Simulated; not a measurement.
## H_N in GaN (P6_3mc), charge 0

How does the lattice of GaN (P6_3mc) respond to H_N at charge 0, and which states lie at the filling edge? The model is a cell of 72 host atoms with 1 N taken out and 1 H put in.

Program: an electronic-structure code. Level of theory: plane-wave PAW DFT, r2SCAN and PBEsol; relaxation and single points of a defect supercell. Results are calculated unless marked as measured.

**1. Set-up**

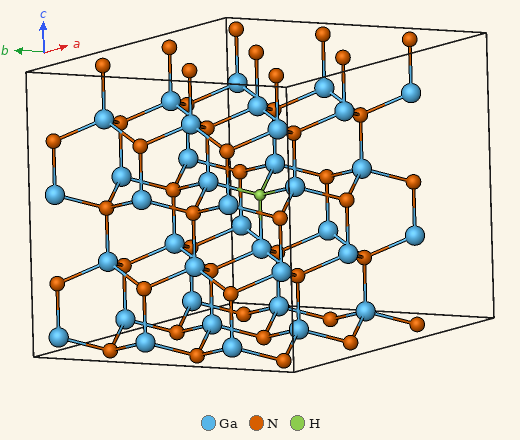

Start, viewed from a free direction; gallium blue, nitrogen orange, hydrogen green. Some periodic images of atoms are drawn too.

The cell holds 72 atoms: 36 Ga, 35 N and 1 H. Cell: a = 9.550 Å, b = 9.550 Å, c = 10.368 Å, α = 90.0°, β = 90.0°, γ = 120.0°. It derives from GaN (space group P6_3mc). Nearest the centre at fractional (0.556, 0.444, 0.438): H35 at 0.00 Å, Ga26 at 1.95 Å, Ga58 at 1.95 Å, Ga34 at 1.95 Å, Ga33 at 1.95 Å, N28 at 3.18 Å, N32 at 3.18 Å, N60 at 3.18 Å.

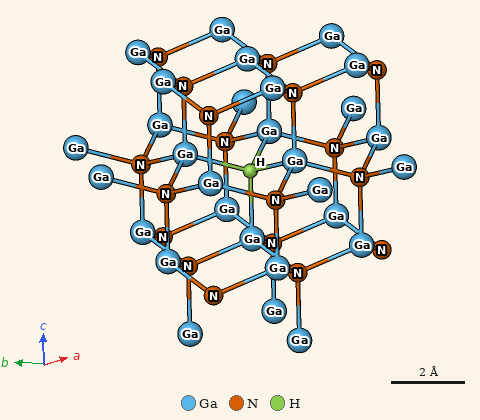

The atoms within 5 Å of the centre.

Coordinates:

```xyz
72
Lattice="9.5498 0.0000 0.0000 -4.7749 8.2704 0.0000 0.0000 0.0000 10.3677" Properties=species:S:1:pos:R:3 pbc="T T T"
Ga    1.5916    0.9189    2.5873
Ga    0.0000    1.8379    5.1792
N     1.5916    0.9189    4.5405
N     0.0000    1.8379    1.9486
Ga    1.5916    0.9189    7.7711
Ga    0.0000    1.8379   10.3630
N     1.5916    0.9189    9.7243
N     0.0000    1.8379    7.1324
Ga    0.0000    3.6757    2.5873
Ga   -1.5916    4.5947    5.1792
N     0.0000    3.6757    4.5405
N    -1.5916    4.5947    1.9486
Ga    0.0000    3.6757    7.7711
Ga   -1.5916    4.5947   10.3630
N     0.0000    3.6757    9.7243
N    -1.5916    4.5947    7.1324
Ga   -1.5916    6.4325    2.5873
Ga   -3.1833    7.3515    5.1792
N    -1.5916    6.4325    4.5405
N    -3.1833    7.3515    1.9486
Ga   -1.5916    6.4325    7.7711
Ga   -3.1833    7.3515   10.3630
N    -1.5916    6.4325    9.7243
N    -3.1833    7.3515    7.1324
Ga    4.7749    0.9189    2.5873
Ga    3.1833    1.8379    5.1792
N     4.7749    0.9189    4.5405
N     3.1833    1.8379    1.9486
Ga    4.7749    0.9189    7.7711
Ga    3.1833    1.8379   10.3630
N     4.7749    0.9189    9.7243
N     3.1833    1.8379    7.1324
Ga    3.1833    3.6757    2.5873
Ga    1.5916    4.5947    5.1792
H     3.1833    3.6757    4.5405
N     1.5916    4.5947    1.9486
Ga    3.1833    3.6757    7.7711
Ga    1.5916    4.5947   10.3630
N     3.1833    3.6757    9.7243
N     1.5916    4.5947    7.1324
Ga    1.5916    6.4325    2.5873
Ga    0.0000    7.3515    5.1792
N     1.5916    6.4325    4.5405
N     0.0000    7.3515    1.9486
Ga    1.5916    6.4325    7.7711
Ga    0.0000    7.3515   10.3630
N     1.5916    6.4325    9.7243
N     0.0000    7.3515    7.1324
Ga    7.9582    0.9189    2.5873
Ga    6.3665    1.8379    5.1792
N     7.9582    0.9189    4.5405
N     6.3665    1.8379    1.9486
Ga    7.9582    0.9189    7.7711
Ga    6.3665    1.8379   10.3630
N     7.9582    0.9189    9.7243
N     6.3665    1.8379    7.1324
Ga    6.3665    3.6757    2.5873
Ga    4.7749    4.5947    5.1792
N     6.3665    3.6757    4.5405
N     4.7749    4.5947    1.9486
Ga    6.3665    3.6757    7.7711
Ga    4.7749    4.5947   10.3630
N     6.3665    3.6757    9.7243
N     4.7749    4.5947    7.1324
Ga    4.7749    6.4325    2.5873
Ga    3.1833    7.3515    5.1792
N     4.7749    6.4325    4.5405
N     3.1833    7.3515    1.9486
Ga    4.7749    6.4325    7.7711
Ga    3.1833    7.3515   10.3630
N     4.7749    6.4325    9.7243
N     3.1833    7.3515    7.1324
```

Known beforehand: the electronic dielectric constant, (5.83, 5.83, 6.02), and the static one, (10.10, 10.10, 11.19), computed on the host (DFPT, PBEsol, on the r2SCAN cell), and a cell off the functional's own equilibrium shifts the ionic part.

The cell's shortest repeat is 9.5 Å.

**2. Relaxing the atoms, r2SCAN**

Each atom starts 0.05 Å or so off its site in a random direction: a symmetric start keeps its symmetry, and would miss off-centre moves and Jahn–Teller distortions. Forces are taken at one point at (¼, ¼, ¼).

File q0.relax/input.yaml:

```yaml
crystal:
  lattice:
    - [3.18327254, 0.0, 0.0]
    - [-1.59163627, 2.75679489, 0.0]
    - [0.0, 0.0, 5.18383161]
  atoms:
    - { symbol: Ga, position: [0.66666667, 0.33333333, 0.49910624] }
    - { symbol: Ga, position: [0.33333333, 0.66666667, 0.99910624] }
    - { symbol: "N", position: [0.66666667, 0.33333333, 0.87589376] }
    - { symbol: "N", position: [0.33333333, 0.66666667, 0.37589376] }
  supercell: [3, 3, 2]
  defects: [{ substitution: { at: 34, symbol: H } }]
basis:
  ecutwfc: 500
  xc_grid: 2
hamiltonian:
  xc: r2scan
  pseudopotentials: { kind: paw, paw: { folder: soft_1 } }
kpoints:
  mp_grid: { grid: [1, 1, 1], shift: [0.25, 0.25, 0.25] }
scf:
  occupations: { method: fixed }
  max_iter: 80
output:
  forces: true
  charged_corrections: { epsilon: [5.83, 5.83, 6.02], static_epsilon: [10.1, 10.1, 11.19] }
relax:
  f_tol: 0.02
  max_steps: 80
  random_displacement: { amplitude: 0.05, seed: 1447 }
checkpoint:
  write: "../q0.relax.run"
  compress: false
  write_wavefunctions: true
  write_every: 100000
```

Run with:

```bash
$ dft run input.yaml --threads 4 --pin off --max-ram 15073MiB --backend cpu --events-out ev --progress --plain --runs-dir out
```

Numbers of over 12 decimals in the logs are rounded to 6 here.

The program printed:

```text
[... repeated set-up lines and file paths are left out, and long positions are rounded to six places ...]
Engine: dft, aarch64-unknown-linux-gnu
Pseudopotentials: kind: paw
Pseudopotential: Ga, paw, valence charge 13, recommended cutoff 500 eV (meta_gga), soft_1/Ga.paw
Pseudopotential: N, paw, valence charge 5, recommended cutoff 500 eV (meta_gga), soft_1/N.paw
Pseudopotential: H, paw, valence charge 1, recommended cutoff 500 eV (meta_gga), soft_1/H.paw
Functional definition: r2SCAN
  parameter k0 = 0.174
  parameter k1 = 0.065
  parameter a1 = 4.9479
  exchange = r2scan_x(k0 = k0, k1 = k1, a1 = a1)
  correlation = r2scan_c
Crystal: 72 atoms, lattice volume = 818.845 Å³
Basis set: ecut = 500 eV, 20899 PW (Γ), exchange–correlation on 144×144×160 points (8 copies of the dense FFT grid, shifted against one another)
Bands: 394, of which v1, the nominal top of the filled ones, is band 322 counted from 1 (321 counted from 0)
Symmetry: 1 space group operations
k-points: 1
Non-local potential: Ga, projectors of the file, l = 0: 2, l = 1: 2, l = 2: 3, l = 3: 1
Non-local potential: N, projectors of the file, l = 0: 2, l = 1: 2, l = 2: 1
Non-local potential: H, projectors of the file, l = 0: 2, l = 1: 1
PAW form: soft (Blöchl's): semilocal exchange-correlation on the pseudo side does not see the compensation charge
PAW frozen core: Ga, regenerated for the run's functional (the file was generated under x = pbe(κ = 0.804, μ = 0.219515), c = pbe(β = 0.066725))
PAW frozen core: N, regenerated for the run's functional (the file was generated under x = pbe(κ = 0.804, μ = 0.219515), c = pbe(β = 0.066725))
PAW one-centre angular grid: Ga, 590 points (default); XC on 160 Gauss nodes
PAW one-centre angular grid: N, 302 points (default); XC on 160 Gauss nodes
PAW one-centre angular grid: H, 302 points (default); XC on 160 Gauss nodes
Initial density: superposition of atomic densities (chi_scale 0.1, normalization cell, long waves kept (reshape's long-wave potential 0.28 eV rms))
Initial wavefunctions: pseudopotential atomic-orbital guess
Functional: x = r2scan, c = r2scan; τ floored in thin density (d = 2e-4 eV/Å³)
SCF iter   1: F=—  HF=-149991.265676 eV  |F-HF|=—  |Δ(HF+E_count)|=         —  Δρ=1.13e-1  dr2=8.49e1  dr2_τ=9.74e0  ethr=3.10e-3  ⟨swp⟩=4.0  Hψ=1033  notcnv=0  defer=67
preconditioner: auto → Resta (q_TF=auto, 2.621 Å⁻¹)  ε∞=4.4  [insulator: Δε(μ)=0.252 eV  Ē_g=17.810 eV  n_scr=236 (ndim 8)  ℏωp=32.9 eV  f_vac=0.000  ε∞_Penn≈4.4]
SCF iter   2: F=—  HF=-149973.917958 eV  |F-HF|=—  |Δ(HF+E_count)|=    1.73e1  Δρ=5.07e-2  dr2=1.23e1  dr2_τ=1.26e0  ethr=3.10e-3  ⟨swp⟩=2.0  Hψ=760  notcnv=0  defer=69
SCF iter   3: F=—  HF=-149975.045649 eV  |F-HF|=—  |Δ(HF+E_count)|=    1.13e0  Δρ=1.75e-2  dr2=1.97e0  dr2_τ=1.40e-1  ethr=1.90e-3  ⟨swp⟩=2.0  Hψ=439  notcnv=0  defer=70
SCF iter   4: F=—  HF=-149974.953980 eV  |F-HF|=—  |Δ(HF+E_count)|=   9.17e-2  Δρ=4.04e-3  dr2=1.37e-1  dr2_τ=5.94e-3  ethr=3.05e-4  ⟨swp⟩=2.0  Hψ=539  notcnv=0  defer=70
SCF iter   5: F=—  HF=-149975.010413 eV  |F-HF|=—  |Δ(HF+E_count)|=   5.64e-2  Δρ=4.14e-3  dr2=2.31e-1  dr2_τ=6.57e-3  ethr=2.13e-5  ⟨swp⟩=3.0  Hψ=653  notcnv=0  defer=70
SCF iter   6: F=—  HF=-149974.988856 eV  |F-HF|=—  |Δ(HF+E_count)|=   2.16e-2  Δρ=1.20e-3  dr2=1.75e-2  dr2_τ=7.10e-4  ethr=2.13e-5  ⟨swp⟩=3.0  Hψ=621  notcnv=0  defer=70
SCF iter   7: F=—  HF=-149974.985745 eV  |F-HF|=—  |Δ(HF+E_count)|=   3.11e-3  Δρ=4.17e-4  dr2=2.54e-3  dr2_τ=7.19e-5  ethr=2.72e-6  ⟨swp⟩=2.0  Hψ=644  notcnv=0  defer=70
SCF iter   8: F=—  HF=-149974.986113 eV  |F-HF|=—  |Δ(HF+E_count)|=   3.67e-4  Δρ=1.76e-4  dr2=3.77e-4  dr2_τ=2.01e-5  ethr=3.94e-7  ⟨swp⟩=2.0  Hψ=683  notcnv=0  defer=65
SCF iter   9: F=—  HF=-149974.986171 eV  |F-HF|=—  |Δ(HF+E_count)|=   5.89e-5  Δρ=1.43e-4  dr2=3.09e-4  dr2_τ=1.17e-5  ethr=5.86e-8  ⟨swp⟩=2.0  Hψ=652  notcnv=0  defer=65
SCF iter  10: F=—  HF=-149974.986156 eV  |F-HF|=—  |Δ(HF+E_count)|=   1.53e-5  Δρ=6.93e-5  dr2=5.50e-5  dr2_τ=1.17e-6  ethr=4.80e-8  ⟨swp⟩=2.0  Hψ=331  notcnv=0  defer=66
SCF iter  11: F=-149974.986148 eV  HF=-149974.986152 eV  |F-HF|=4.13e-6  |Δ(HF+E_count)|=   3.73e-6  Δρ=2.45e-5  dr2=7.94e-6  dr2_τ=2.29e-7  ethr=1.55e-9  ⟨swp⟩=2.0  Hψ=1332  notcnv=0
SCF 1 converged in 11 iterations: F = -149974.986148 eV  dr2 = 7.94e-6
  greatest PAW one-centre occupation: 0.994 electrons in one spin orbital (limit 2), on the Ga atom at site 32 (counted from 0), in its partial waves of l = 2
relax step   1: F+E_penalty+E_count = -149974.98614832 eV  Δ(F+E_penalty+E_count) = +0.000e0 eV  max|allowed force component| = 1.650e0 eV/Å  Δτ_max = 0.0000 Å  (11 SCF iters, dr2 threshold 1.00e-5 eV, accepted)
[... the SCF cycles and remarks between the steps are left out from here to the last step ...]
relax step   2: F+E_penalty+E_count = -149976.48911990 eV  Δ(F+E_penalty+E_count) = -1.503e0 eV  max|allowed force component| = 7.499e-1 eV/Å  Δτ_max = 0.1278 Å  (7 SCF iters, dr2 threshold 1.00e-4 eV, accepted)
relax step   3: F+E_penalty+E_count = -149977.14366865 eV  Δ(F+E_penalty+E_count) = -6.545e-1 eV  max|allowed force component| = 7.766e-1 eV/Å  Δτ_max = 0.1901 Å  (7 SCF iters, dr2 threshold 3.51e-5 eV, accepted)
relax step   4: F+E_penalty+E_count = -149977.52192069 eV  Δ(F+E_penalty+E_count) = -3.783e-1 eV  max|allowed force component| = 8.800e-1 eV/Å  Δτ_max = 0.1951 Å  (5 SCF iters, dr2 threshold 1.00e-4 eV, accepted)
relax step   5: F+E_penalty+E_count = -149977.90117662 eV  Δ(F+E_penalty+E_count) = -3.793e-1 eV  max|allowed force component| = 7.999e-1 eV/Å  Δτ_max = 0.1952 Å  (5 SCF iters, dr2 threshold 1.00e-4 eV, accepted)
relax step   6: F+E_penalty+E_count = -149978.16939216 eV  Δ(F+E_penalty+E_count) = -2.682e-1 eV  max|allowed force component| = 5.152e-1 eV/Å  Δτ_max = 0.1951 Å  (5 SCF iters, dr2 threshold 1.00e-4 eV, accepted)
relax step   7: F+E_penalty+E_count = -149978.31039117 eV  Δ(F+E_penalty+E_count) = -1.410e-1 eV  max|allowed force component| = 2.625e-1 eV/Å  Δτ_max = 0.1949 Å  (5 SCF iters, dr2 threshold 1.00e-4 eV, accepted)
relax step   8: F+E_penalty+E_count = -149978.36228352 eV  Δ(F+E_penalty+E_count) = -5.189e-2 eV  max|allowed force component| = 1.347e-1 eV/Å  Δτ_max = 0.2000 Å  (7 SCF iters, dr2 threshold 1.79e-5 eV, accepted)
relax step   9: F+E_penalty+E_count = -149978.34869293 eV  Δ(F+E_penalty+E_count) = +1.359e-2 eV  max|allowed force component| = 1.809e-1 eV/Å  Δτ_max = 0.0886 Å  (7 SCF iters, dr2 threshold 4.70e-6 eV, rejected (line search))
relax step  10: F+E_penalty+E_count = -149978.37027229 eV  Δ(F+E_penalty+E_count) = -7.989e-3 eV  max|allowed force component| = 4.305e-2 eV/Å  Δτ_max = 0.0301 Å  (8 SCF iters, accepted)
relax step  11: F+E_penalty+E_count = -149978.37105972 eV  Δ(F+E_penalty+E_count) = -7.874e-4 eV  max|allowed force component| = 3.593e-2 eV/Å  Δτ_max = 0.0085 Å  (6 SCF iters, accepted)
SCF iter   1: F=—  HF=-149978.370532 eV  |F-HF|=—  |Δ(HF+E_count)|=         —  Δρ=2.58e-4  dr2=2.49e-4  dr2_τ=3.14e-4  ethr=4.51e-7  ⟨swp⟩=4.0  Hψ=891  notcnv=0  defer=70
SCF iter   2: F=—  HF=-149978.370726 eV  |F-HF|=—  |Δ(HF+E_count)|=   1.94e-4  Δρ=1.36e-4  dr2=6.68e-5  dr2_τ=9.10e-7  ethr=3.87e-8  ⟨swp⟩=2.0  Hψ=750  notcnv=0  defer=64
SCF iter   3: F=—  HF=-149978.371232 eV  |F-HF|=—  |Δ(HF+E_count)|=   5.06e-4  Δρ=2.17e-5  dr2=3.71e-6  dr2_τ=3.80e-7  ethr=1.04e-8  ⟨swp⟩=2.0  Hψ=620  notcnv=0  defer=64
SCF iter   4: F=—  HF=-149978.371232 eV  |F-HF|=—  |Δ(HF+E_count)|=   3.04e-7  Δρ=1.04e-5  dr2=6.97e-7  dr2_τ=1.06e-7  ethr=5.76e-10  ⟨swp⟩=2.0  Hψ=652  notcnv=0  defer=64
SCF iter   5: F=-149978.371232 eV  HF=-149978.371232 eV  |F-HF|=1.48e-9  |Δ(HF+E_count)|=   1.34e-7  Δρ=3.34e-6  dr2=7.80e-8  dr2_τ=2.11e-9  ethr=1.55e-11  ⟨swp⟩=2.0  Hψ=1370  notcnv=0
SCF 12 converged in 5 iterations: F = -149978.371232 eV  dr2 = 7.80e-8
relax step  12: F+E_penalty+E_count = -149978.37123169 eV  Δ(F+E_penalty+E_count) = -1.720e-4 eV  max|allowed force component| = 6.198e-3 eV/Å  Δτ_max = 0.0058 Å  (5 SCF iters, accepted)
NSCF: frozen V_eff on 1 k-points
the band table was solved once a step of the walk had ended and its energy, with any forces and stress, was formed, with the checks that follow a solve (1478 applications of the Hamiltonian). They found nothing against the state; [...]
iter 1 solved again at ethr=1.21e-11 eV; its pass at ethr=3.10e-3 eV (dr2=7.79e-8 eV) is discarded
SCF iter   1: F=—  HF=-149978.371232 eV  |F-HF|=—  |Δ(HF+E_count)|=         —  Δρ=3.34e-6  dr2=7.80e-8  dr2_τ=2.11e-9  ethr=1.21e-11  ⟨swp⟩=1.0  Hψ=1097  notcnv=0
SCF iter   2: F=-149978.371232 eV  HF=-149978.371232 eV  |F-HF|=7.16e-9  |Δ(HF+E_count)|=   6.96e-9  Δρ=2.05e-6  dr2=3.26e-8  dr2_τ=4.98e-10  ethr=1.21e-11  ⟨swp⟩=3.0  Hψ=1042  notcnv=0
SCF 13 converged in 2 iterations: F = -149978.371232 eV  dr2 = 3.26e-8
NSCF: frozen V_eff on 1 k-points
the band table was solved once a step of the walk had ended and its energy, with any forces and stress, was formed, with the checks that follow a solve (1103 applications of the Hamiltonian). They found nothing against the state; [...]
SCF converged after 2 iterations
Free energy (F): -149978.371232 eV
Harris-Foulkes:  -149978.371232 eV  (|F-HF|=7.16e-9)
Internal energy: -149978.371232 eV  (E = F + TS)
E sigma→0 (E₀):  -149978.371232 eV
Fermi energy:    10.300400 eV
--- Per-component energies (eV) ---
  E_band       = -603.908190
  E_kinetic    = 8540.483405
  E_local      = -51101.147060  (includes V_loc(G=0)·N_el)
  E_nonlocal   = -1948.450079
  E_hartree    = 32423.405759
  E_xc         = -4122.106666
  E_vxc        = -4971.836337  (∫ρ·V_xc dr)
  E_paw        = -76953.150048  (= ΣΔE_a)
  E_vpaw       = -16240.519855  (= ΣTr[D̂ρ^β])
  E_aug_tail   = 0.000789  (compensation charges beyond the density's cutoff)
  E_vtau       = 270.749882  (kinetic-family band-sum trace: ∫τ·v_τ [+ j·A + Jᵃ·Aᵃ] dr)
  E_ewald      = -56792.862212
  E_core_change = -24.545120  (= ΣΔE_core)
  E_smearing   = -0.000000  (= −TS)
  E_closure    = -0.000000  (closes the sum)
  Σ components = -149978.371232   (vs F -149978.371232, Δ=0.00e0)
--- Forces (eV/Å), atoms counted from 1 ---
  atom   1  Ga     0.00158974     0.00010773    -0.00222222
  atom   2  Ga     0.00002505     0.00209996     0.00169324
  [... 23 atoms left out ...]
  atom  26  Ga     0.00101590    -0.00109094    -0.00098361
  [... 1 atom left out ...]
  atom  28  N      0.00012651     0.00076048     0.00103357
  [... 3 atoms left out ...]
  atom  32  N     -0.00378720     0.00295834    -0.00361320
  atom  33  Ga     0.00423523    -0.00015010    -0.00612742
  atom  34  Ga    -0.00326339    -0.00023487    -0.00030947
  atom  35  H     -0.00072645    -0.00502237     0.00239354
  atom  36  N     -0.00015216     0.00029083     0.00204059
  [... 21 atoms left out ...]
  atom  58  Ga     0.00478277    -0.00026632    -0.00548207
  [... 1 atom left out ...]
  atom  60  N      0.00018419     0.00064774     0.00062354
  [... 3 atoms left out ...]
  atom  64  N     -0.00044422     0.00167805    -0.00303300
  [... 8 atoms left out ...]
  max |Σ_I F_I| component: 1.44e-3 eV/Å
--- Band table (eV) ---
  k-point 0: bands = ["-7.2027", "-7.0138", "-6.9848", "-6.8905", [... 386 left out ...] "18.4926", "18.6565", "18.7589", "18.9111"]
--- Relaxed structure (12 steps of the walk, 11 accepted, 0 SCFs on fresh bases) ---
  F+E_penalty+E_count = -149978.37123169 eV   max|allowed force component| = 6.198e-3 eV/Å
  atoms:
    - { symbol: Ga, position: [0.227405, 0.114515, 0.249023] }
    - { symbol: Ga, position: [0.108256, 0.220118, 0.498586] }
    [... 23 atoms left out ...]
    - { symbol: Ga, position: [0.424588, 0.202365, 0.509661] }
    [... 1 atom left out ...]
    - { symbol: N, position: [0.452843, 0.233018, 0.193354] }
    [... 3 atoms left out ...]
    - { symbol: N, position: [0.442103, 0.215937, 0.694106] }
    - { symbol: Ga, position: [0.580838, 0.460313, 0.261877] }
    - { symbol: Ga, position: [0.431809, 0.554654, 0.505210] }
    - { symbol: H, position: [0.438857, 0.379655, 0.496025] }
    - { symbol: N, position: [0.452189, 0.555647, 0.190735] }
    [... 21 atoms left out ...]
    - { symbol: Ga, position: [0.763515, 0.551024, 0.475617] }
    [... 1 atom left out ...]
    - { symbol: N, position: [0.793580, 0.563685, 0.178836] }
    [... 3 atoms left out ...]
    - { symbol: N, position: [0.771628, 0.551796, 0.674982] }
    [... 8 atoms left out ...]
```

The job ended after 5.4 min (4 threads of Arm Neoverse V2, shared host; peak memory 2.8 GiB).

Relaxation path:

| step | energy less that of the first step (eV) | largest force component (eV/Å) |
| --- | --- | --- |
| 1 | 0.0000 | 1.6503 |
| 2 | -1.5030 | 0.7499 |
| 3 | -2.1575 | 0.7766 |
| 4 | -2.5358 | 0.8800 |
| 5 | -2.9150 | 0.7999 |
| 6 | -3.1832 | 0.5152 |
| 7 | -3.3242 | 0.2625 |
| 8 | -3.3761 | 0.1347 |
| 9 | -3.3625 | 0.1809 |
| 10 | -3.3841 | 0.0430 |
| 11 | -3.3849 | 0.0359 |
| 12 | -3.3851 | 0.0062 |

Relaxation step 9 was tried and not accepted.

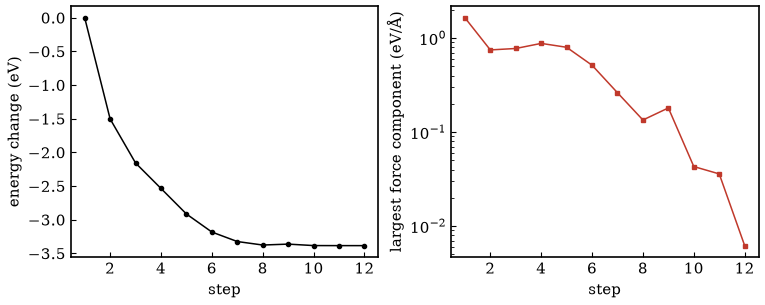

Energy and largest force along the relaxation.

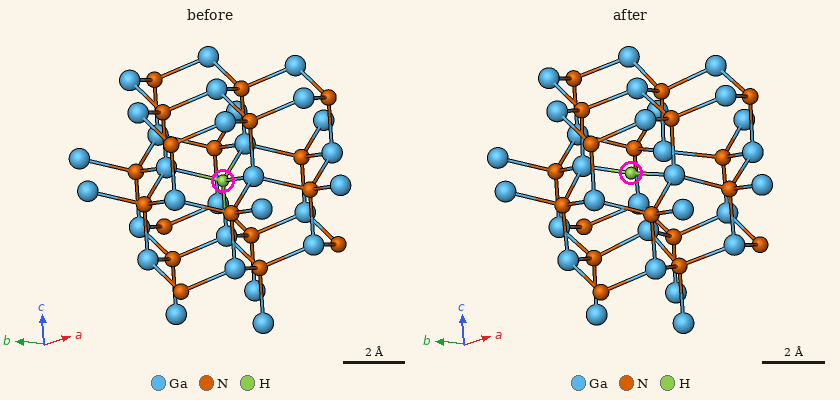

Before and after: the atoms that start within 5 Å of the centre. H35, which moves most, is ringed if it is among them.

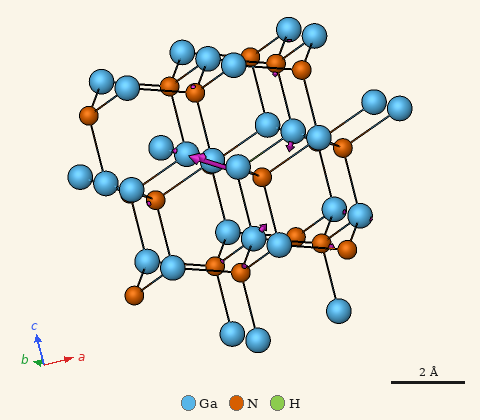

Displacements in the relaxation from the typed sites near the centre, exaggerated, the mean shift taken out; the longest in the cell stands for 1.14 Å. H lies hidden behind other atoms in this view.

The atoms that moved most (Å, from the sites as typed, ahead of the random displacement, the mean shift of all atoms taken out):

| atom | dx | dy | dz | length |
| --- | --- | --- | --- | --- |
| H35 | -0.802 | -0.532 | 0.604 | 1.136 |
| Ga58 | -0.111 | -0.033 | -0.247 | 0.273 |
| Ga33 | 0.169 | 0.135 | 0.129 | 0.252 |
| Ga26 | -0.092 | -0.160 | 0.106 | 0.213 |
| N60 | 0.115 | 0.071 | -0.093 | 0.164 |
| N64 | -0.038 | -0.027 | -0.133 | 0.141 |
| Ga34 | -0.113 | -0.003 | 0.060 | 0.128 |
| N28 | 0.032 | 0.093 | 0.058 | 0.114 |

The largest force component ends at 0.0062 eV/Å, within the tolerance of 0.02 eV/Å. The energy fell by 3.39 eV, counted from the randomly displaced start.

Neighbours of H35 at the end:

| atom | distance (Å) |
| --- | --- |
| Ga26 | 1.635 |
| Ga34 | 1.709 |
| N3 | 2.518 |
| N11 | 2.555 |
| N32 | 2.591 |
| N40 | 2.615 |
| Ga58 | 2.695 |
| Ga33 | 2.698 |
| Ga2 | 2.735 |

[end of part 1 of 2]

[Logs are printed without paths, hosts, clocks, repeated set-up lines and the standing remarks that a program may print on its own settings, such as how far it seeks lower states.]

[Hosts, paths, dates, database ids (printed as entryN), source tags and the programs' standing remarks are cut or masked in the printed files.]

[A defect's name tells the site on which it was built; relaxed atoms can leave that site.]

[For some hosts the program warned that the k-mesh of the response run may be too coarse for force constants and the static dielectric constant; such warnings are not shown here.]
